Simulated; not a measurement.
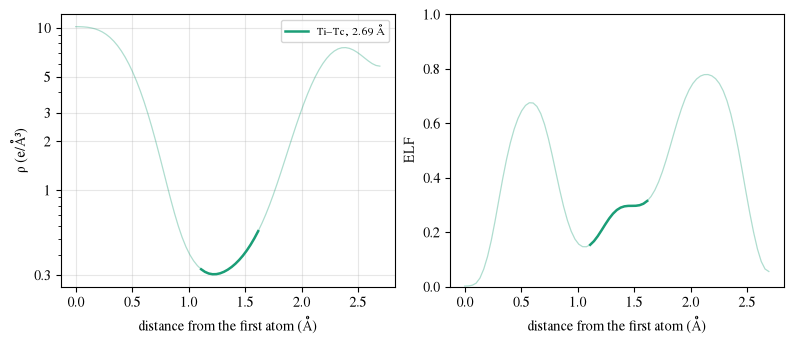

The picture shows: TiTc. Valence electron density and electron localisation function along straight lines between neighbouring atoms. Thin, pale parts lie inside the atomic spheres.

Space group Pm-3m; started from the TiTc prototype; computed pressure about −4 GPa in this cell; computed without spin polarisation.

The calculation used DFT r2SCAN, scalar-relativistic, plane waves, PAW.

The density is the valence pseudo-density of a PAW calculation; it isn't the true density close to the nuclei.

**What can be read from the curves?**

Ti–Tc (2.69 Å): ρ at the midpoint is about 0.32 e/Å³; the ELF is about 0.30 at the midpoint; no localised pair shows between them.

Cost: the r2SCAN single point behind this took 7.2 s of wall time on 4 threads of Intel Xeon Platinum 8259CL (Skylake/Cascade Lake). Shared host; development build.
